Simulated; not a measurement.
## Screened interactions in LiMnF4 (C2/m)

Aim: U, U′ and J for the Mn t2g shell of LiMnF4 (C2/m).

Method: non-magnetic LDA, then constrained RPA, plane waves, PAW.

**1. The structure**

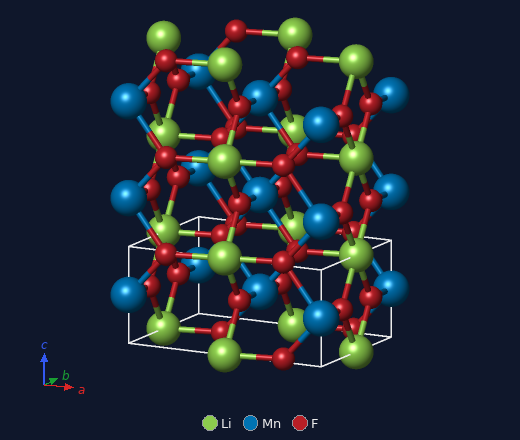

Start, viewed slightly off an axis; lithium green, manganese blue, fluorine red. 1×1×3 cells are drawn. This picture shows the conventional cell, with its axes. Some periodic images of atoms are drawn too.

The cell and positions are those that the Materials Project relaxed with its own functionals (PBE, PBE+U or r2SCAN), kept fixed. At the settings of the band run the largest force is still 1.49 eV/Å. The program's search for lower electronic states was switched off, so nothing shows that the state found is the lowest. The default PAW set here is soft_2. Its files were made with PBE.

**2. LDA bands and orbital weights**

This step: DFT, LDA, plane waves, PAW.

Input file input.yaml:

```yaml
crystal:
  lattice:
    - [3.12049215, 2.31799998, -2.32289988]
    - [-3.12049215, 2.31799998, -2.32289988]
    - [0.0, 2.07863877, 2.32513985]
  atoms:
    - { symbol: Li, position: [0.5, 0.5, 0.0] }
    - { symbol: Mn, position: [0.0, 0.0, 0.5] }
    - { symbol: F, position: [0.29304936, 0.70695064, 0.5] }
    - { symbol: F, position: [0.70695064, 0.29304936, 0.5] }
    - { symbol: F, position: [0.19548876, 0.19548876, 0.96662541] }
    - { symbol: F, position: [0.80451124, 0.80451124, 0.03337459] }
kpoints:
  mp_grid: { grid: [6, 6, 8] }
  band_path:
    path:
      - [[0.0, 0.0, 0.0], [-0.47678887, 0.47678887, 0.0]]
      - [[-0.52321113, -0.47678887, 0.0], [-0.5, -0.5, 0.0], [0.0, 0.0, 0.0], [-0.5, -0.5, 0.5], [-0.5503867, -0.4496133, 0.5]]
      - [[-0.4496133, 0.4496133, 0.5], [0.0, 0.0, 0.5], [0.0, 0.0, 0.0]]
      - [[-0.5, 0.0, 0.5], [0.0, 0.0, 0.0], [-0.5, 0.0, 0.0]]
    npoints: 10
hamiltonian:
  xc: lda
scf:
  occupations: { method: gaussian, width: 0.08 }
  n_extra_bands: 19
  max_iter: 150
  lower_state_search: "off"
output:
  eigenvalues: true
  forces: true
  stress: true
  fatbands: true
  write_density: true
  write_potential: true
  elf: true
  volumetric_format: npy
```

Launch:

```sh
$ dft run input.yaml --threads 4 --pin off --max-ram 9216MiB --backend cpu --events-out ev --progress --plain --runs-dir out
```

Numbers of over 12 decimals in the logs are rounded to 6 here.

What it wrote:

```text
scf.n_extra_bands = 19 over 23 filled bands (N_el = 46.0): the run solves 42 bands
Engine: dft, aarch64-unknown-linux-gnu
Pseudopotentials: kind: paw
Pseudopotential: Li, paw, valence charge 3, recommended cutoff 420 eV (normal), Li.paw
Pseudopotential: Mn, paw, valence charge 15, recommended cutoff 420 eV (normal), Mn.paw
Pseudopotential: F, paw, valence charge 7, recommended cutoff 420 eV (normal), F.paw
Functional definition: SPW92
  exchange = slater_x
  correlation = pw_c
Crystal: 6 atoms, lattice volume = 63.771 Å³
Basis set: ecut = 420 eV, 1257 PW (Γ)
Bands: 42, of which v1, the nominal top of the filled ones, is band 23 counted from 1 (22 counted from 0)
Symmetry: 4 space group operations
Space group: C2/m (ITA 12), of the structure as read, at distance tolerance 4.0e-5 Å
k-points: 89 of 288
Non-local potential: Li, projectors of the file, l = 0: 3, l = 1: 2, l = 2: 1
Non-local potential: Mn, projectors of the file, l = 0: 3, l = 1: 2, l = 2: 3, l = 3: 1
Non-local potential: F, projectors of the file, l = 0: 2, l = 1: 2, l = 2: 1
PAW form: soft (Blöchl's): semilocal exchange-correlation on the pseudo side does not see the compensation charge
PAW frozen core: Mn, regenerated for the run's functional, and the local potential with it (the file was generated under x = pbe(κ = 0.804, μ = 0.219515), c = pbe(β = 0.066725))
PAW frozen core: F, regenerated for the run's functional, and the local potential with it (the file was generated under x = pbe(κ = 0.804, μ = 0.219515), c = pbe(β = 0.066725))
PAW one-centre angular grid: Li, 110 points (default); XC on 64 Gauss nodes
PAW one-centre angular grid: Mn, 590 points (default); XC on 64 Gauss nodes
PAW one-centre angular grid: F, 110 points (default); XC on 64 Gauss nodes
Initial density: superposition of atomic densities (neutral atoms: chi_scale 0, normalization atom), corrected by the library's trained network
Initial wavefunctions: pseudopotential atomic-orbital guess
Functional: x = slater, c = lda
SCF iter   1: F=—  HF=-7220.272512 eV  |F-HF|=—  |Δ(HF+E_count)|=         —  Δρ=3.11e-2  dr2=3.76e-1  ethr=1.77e-3  ⟨swp⟩=5.6  Hψ=15673  notcnv=0  defer=460
preconditioner: auto → LDOS  [metal: Δε(μ)=0.002 eV  Ē_g=21.509 eV  σ=0.080 eV  W_gap=0.01  n_scr=18 (ndim 8)  ℏωp=27.9 eV  f_vac=0.103  D(μ)=15.43/eV (n_scr^D=310)  β→1.0]
SCF iter   2: F=—  HF=-7220.435695 eV  |F-HF|=—  |Δ(HF+E_count)|=   1.63e-1  Δρ=1.04e-1  dr2=1.72e0  ethr=8.17e-4  ⟨swp⟩=2.4  Hψ=6473  notcnv=0  defer=1155  recentre
SCF iter   3: F=—  HF=-7220.227134 eV  |F-HF|=—  |Δ(HF+E_count)|=   2.09e-1  Δρ=2.63e-2  dr2=1.97e-1  ethr=8.17e-4  ⟨swp⟩=2.2  Hψ=5000  notcnv=0  defer=1155
SCF iter   4: F=—  HF=-7220.198451 eV  |F-HF|=—  |Δ(HF+E_count)|=   2.87e-2  Δρ=2.62e-2  dr2=1.31e-1  ethr=4.29e-4  ⟨swp⟩=2.0  Hψ=4076  notcnv=0  defer=1155
SCF iter   5: F=—  HF=-7220.188399 eV  |F-HF|=—  |Δ(HF+E_count)|=   1.01e-2  Δρ=1.46e-2  dr2=5.52e-2  ethr=2.86e-4  ⟨swp⟩=1.0  Hψ=3362  notcnv=0  defer=1155
SCF iter   6: F=—  HF=-7220.188407 eV  |F-HF|=—  |Δ(HF+E_count)|=   8.10e-6  Δρ=1.95e-2  dr2=5.83e-2  ethr=1.20e-4  ⟨swp⟩=2.0  Hψ=2755  notcnv=0  defer=1155
SCF iter   7: F=—  HF=-7220.183359 eV  |F-HF|=—  |Δ(HF+E_count)|=   5.05e-3  Δρ=9.82e-3  dr2=1.89e-2  ethr=1.20e-4  ⟨swp⟩=1.0  Hψ=2582  notcnv=0  defer=1155
SCF iter   8: F=—  HF=-7220.182716 eV  |F-HF|=—  |Δ(HF+E_count)|=   6.43e-4  Δρ=7.70e-3  dr2=1.92e-2  ethr=4.12e-5  ⟨swp⟩=1.0  Hψ=2582  notcnv=0  defer=1155
SCF iter   9: F=—  HF=-7220.183718 eV  |F-HF|=—  |Δ(HF+E_count)|=   1.00e-3  Δρ=1.02e-2  dr2=2.57e-2  ethr=4.12e-5  ⟨swp⟩=1.0  Hψ=2604  notcnv=0  defer=1155
SCF iter  10: F=—  HF=-7220.184619 eV  |F-HF|=—  |Δ(HF+E_count)|=   9.01e-4  Δρ=1.19e-2  dr2=2.92e-2  ethr=4.12e-5  ⟨swp⟩=1.0  Hψ=2646  notcnv=0  defer=1155
SCF iter  11: F=—  HF=-7220.181765 eV  |F-HF|=—  |Δ(HF+E_count)|=   2.85e-3  Δρ=7.62e-3  dr2=1.07e-2  ethr=4.12e-5  ⟨swp⟩=1.0  Hψ=2766  notcnv=0  defer=1155
SCF iter  12: F=—  HF=-7220.180271 eV  |F-HF|=—  |Δ(HF+E_count)|=   1.49e-3  Δρ=4.14e-4  dr2=5.02e-5  ethr=2.33e-5  ⟨swp⟩=1.0  Hψ=3861  notcnv=0  defer=1152
SCF iter  13: F=—  HF=-7220.180269 eV  |F-HF|=—  |Δ(HF+E_count)|=   1.79e-6  Δρ=5.74e-4  dr2=6.02e-5  ethr=1.09e-7  ⟨swp⟩=1.8  Hψ=3559  notcnv=0  defer=1152
SCF iter  14: F=—  HF=-7220.180269 eV  |F-HF|=—  |Δ(HF+E_count)|=   6.32e-7  Δρ=5.43e-4  dr2=4.72e-5  ethr=1.09e-7  ⟨swp⟩=1.0  Hψ=2586  notcnv=0  defer=1152
SCF iter  15: F=—  HF=-7220.180264 eV  |F-HF|=—  |Δ(HF+E_count)|=   4.65e-6  Δρ=2.41e-4  dr2=1.17e-5  ethr=1.03e-7  ⟨swp⟩=1.0  Hψ=2586  notcnv=0  defer=1152
SCF iter  16: F=—  HF=-7220.180263 eV  |F-HF|=—  |Δ(HF+E_count)|=   1.26e-6  Δρ=1.69e-4  dr2=5.39e-6  ethr=2.55e-8  ⟨swp⟩=1.0  Hψ=2586  notcnv=0  defer=1152
SCF iter  17: F=—  HF=-7220.180262 eV  |F-HF|=—  |Δ(HF+E_count)|=   7.08e-7  Δρ=5.00e-5  dr2=8.37e-7  ethr=1.17e-8  ⟨swp⟩=1.0  Hψ=2586  notcnv=0  defer=1152
SCF iter  18: F=-7220.180262 eV  HF=-7220.180262 eV  |F-HF|=6.00e-8  |Δ(HF+E_count)|=   1.66e-7  Δρ=1.42e-5  dr2=6.88e-8  ethr=2.17e-10  ⟨swp⟩=12.7  Hψ=26898  notcnv=0
SCF 1 converged in 18 iterations: F = -7220.180262 eV  dr2 = 6.88e-8
  greatest PAW one-centre occupation: 1.000 electrons in one spin orbital (limit 2), on the Li atom at site 0 (counted from 0), in its partial waves of l = 0
NSCF: frozen V_eff on 94 k-points
SCF converged after 18 iterations
Free energy (F): -7220.180262 eV
Harris-Foulkes:  -7220.180262 eV  (|F-HF|=6.00e-8)
Internal energy: -7220.116041 eV  (E = F + TS)
E sigma→0 (E₀):  -7220.148151 eV
Entropy (-TS):   -0.064221 eV (-10.704 meV/atom)
Fermi energy:    4.960121 eV
--- Per-component energies (eV) ---
  E_band       = -615.423315
  E_kinetic    = 1139.223167
  E_local      = -5105.686043  (includes V_loc(G=0)·N_el)
  E_nonlocal   = 515.189471
  E_hartree    = 1983.111045
  E_xc         = -432.037518
  E_vxc        = -558.448609  (∫ρ·V_xc dr)
  E_paw        = -2007.153865  (= ΣΔE_a)
  E_vpaw       = -571.931733  (= ΣTr[D̂ρ^β])
  E_aug_tail   = 0.008277  (compensation charges beyond the density's cutoff)
  E_ewald      = -3313.607534
  E_core_change = 0.836960  (= ΣΔE_core)
  E_smearing   = -0.064221  (= −TS)
  E_closure    = 0.000000  (closes the sum)
  Σ components = -7220.180262   (vs F -7220.180262, Δ=0.00e0)
--- Forces (eV/Å), atoms counted from 1 ---
  atom   1  Li     0.00000000     0.00000000     0.00000000
  atom   2  Mn     0.00000000     0.00000000     0.00000000
  atom   3  F     -0.54835314     0.00000000     0.00000000
  atom   4  F      0.54835314     0.00000000     0.00000000
  atom   5  F      0.00000000    -0.52224823     1.39912645
  atom   6  F      0.00000000     0.52224823    -1.39912645
  max |Σ_I F_I| component: 2.22e-16 eV/Å
--- Stress (GPa, compression-positive) ---
       -8.501625       0.000000       0.000000
        0.000000      -9.132502      -2.549746
        0.000000      -2.549726     -18.788593
  P = ⅓ Tr σ = -12.1409 GPa (-121.409 kbar)
--- Band table (eV; the first three rows and the last of 89) ---
  k-point 0: bands = [... 19 lower, 1.4048, 1.6437, 4.6212, 4.9202, 5.0791, 5.9177, 7.0036, 9.8749, ... 15 higher]
  k-point 1: bands = [... 19 lower, 1.3449, 1.5528, 4.7351, 4.9458, 5.0553, 5.8297, 6.9501, 10.2054, ... 15 higher]
  k-point 2: bands = [... 19 lower, 1.1930, 1.3057, 4.8911, 4.9987, 5.0160, 5.6745, 6.8391, 11.1401, ... 15 higher]
  k-point 88: bands = [... 19 lower, 1.2322, 1.4019, 4.7945, 4.8906, 4.8925, 5.6109, 6.9632, 15.3171, ... 15 higher]
```

Wall time 7.9 s (4 threads of Arm Neoverse V2, shared host); peak memory 0.47 GiB.

Numbers from this step:

```yaml
pressure: -12.14 GPa
```

Electronic bands along the path, in eV, zero at the Fermi level:

| point | band 20 | band 21 | band 22 | band 23 | band 24 | band 25 | band 26 | band 27 |
| --- | --- | --- | --- | --- | --- | --- | --- | --- |
| Γ | -3.56 | -3.32 | -0.34 | -0.04 | 0.12 | 0.96 | 2.04 | 4.91 |
| C | -4.16 | -3.76 | -0.29 | -0.02 | 0.19 | 0.88 | 1.81 | 8.17 |
| jump to C2 | -4.16 | -3.76 | -0.29 | -0.02 | 0.19 | 0.88 | 1.81 | 8.17 |
| Y2 | -4.17 | -3.77 | -0.29 | -0.02 | 0.19 | 0.87 | 1.81 | 8.16 |
| Γ | -3.56 | -3.32 | -0.34 | -0.04 | 0.12 | 0.96 | 2.04 | 4.91 |
| M2 | -3.73 | -3.56 | -0.17 | -0.07 | -0.07 | 0.65 | 2.00 | 10.36 |
| D | -3.73 | -3.57 | -0.17 | -0.07 | -0.06 | 0.65 | 2.03 | 10.24 |
| jump to D2 | -3.73 | -3.57 | -0.17 | -0.07 | -0.06 | 0.65 | 2.03 | 10.24 |
| A | -4.07 | -3.94 | -0.10 | -0.03 | 0.16 | 0.69 | 1.76 | 8.80 |
| Γ | -3.56 | -3.32 | -0.34 | -0.04 | 0.12 | 0.96 | 2.04 | 4.91 |
| jump to L2 | -3.81 | -3.78 | -0.16 | -0.06 | 0.02 | 0.73 | 2.21 | 9.52 |
| Γ | -3.56 | -3.32 | -0.34 | -0.04 | 0.12 | 0.96 | 2.04 | 4.91 |
| V2 | -3.71 | -3.65 | -0.31 | -0.09 | 0.07 | 0.99 | 2.09 | 6.62 |

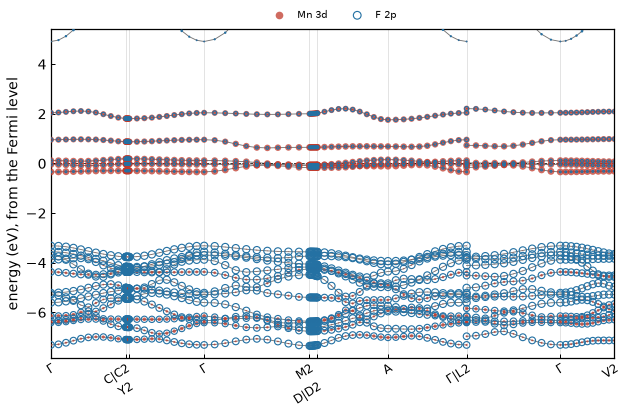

Electronic bands along the path; dots are coloured as in the legend, and their area grows with the weight.

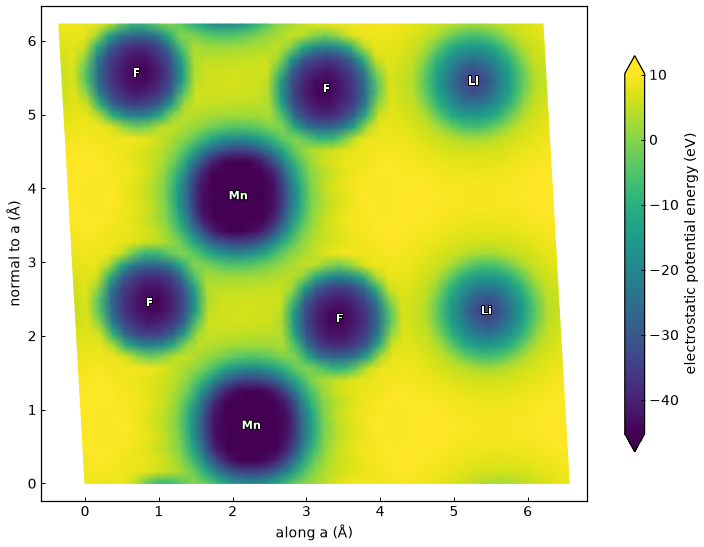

Electrostatic potential energy in the ac plane of the conventional cell at fractional y = 0.000, with atoms of Li and Mn and F within 0.2 Å of it. With pseudopotentials it is smooth inside the atoms' cores, unlike the true potential. The map starts off the cell's origin, so that atoms lie inside it.

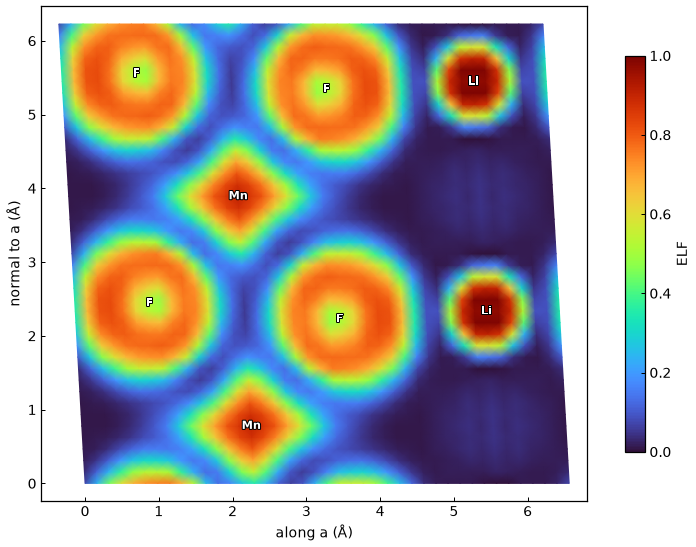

ELF in the ac plane of the conventional cell at fractional y = 0.000, with atoms of Li and Mn and F within 0.2 Å of it. It is the smooth field of the valence electrons, not physical close to the nuclei. The map starts off the cell's origin, so that atoms lie inside it.

(Part 1 of 2 ends here.)

[Paths, hosts, dates, memory and timing lines, banners, echoed tables and standing remarks are left out of the program output.]

[Logs are printed without paths, hosts, clocks, repeated set-up lines and the standing remarks that a program may print on its own settings, such as how far it seeks lower states.]

[Runs of the session that timed out or met a known fault of the program may be left out.]

[Hosts, paths, dates, database ids (printed as entryN), source tags and the programs' standing remarks are cut or masked in the printed files.]
